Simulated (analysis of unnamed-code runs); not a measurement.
# Aligning the potential for V_F in NaF, charge +1

An F vacancy in NaF (Fm3̄m), in a supercell of 54 atoms by PBEsol in Quantum ESPRESSO. The plot shows how the electrostatic potential at each atom differs from that in the perfect host once the defect carries the charge +1, beside the potential of a point charge in the host's dielectric, repeated with the cell.

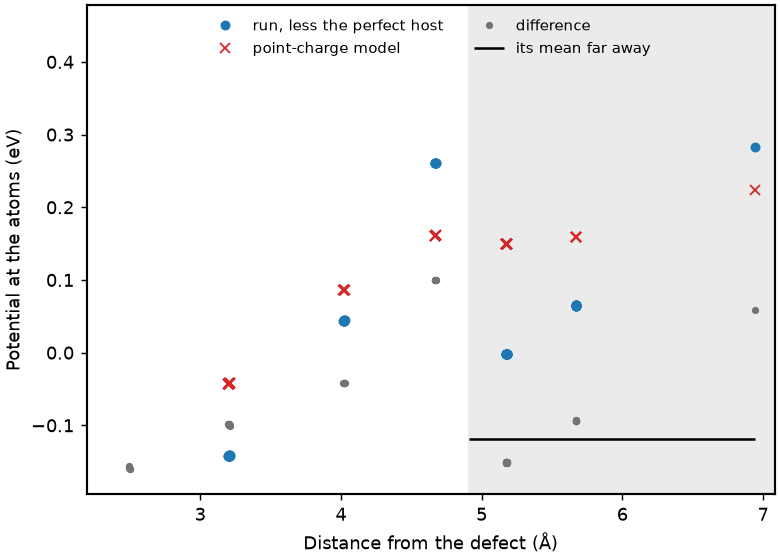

Near the defect the model needn't fit, since the charge is spread out and the atoms there have moved; far away the two should differ by a constant alone. The shaded range begins at 4.9 Å, the radius of the largest sphere that fits into the cell around the defect. Over the 21 atoms there the difference averages −0.119 eV, with a spread of 0.048 eV. The correction to the formation energy is the model's energy plus the charge times that shift: 0.470 + (+1) × (−0.119) = 0.351 eV. The marks of six atoms near the defect lie partly outside the plot.

Values given without a source come from calculations.

Wall times in the study that this comes from, which may hold more runs than are used here (Quantum ESPRESSO's pw.x and pp.x, relaxation of atoms and post-processing, Na27F26, 53 atoms, cutoff 544.2 eV), all on 4 MPI ranks of Arm Neoverse V2, shared host:

| level | charge | wall time |
| --- | --- | --- |
| PBEsol | -1 | 7.2 min |
| PBEsol | +1 | 8.6 min |
| PBEsol, spin-polarised | 0 | 13 min |
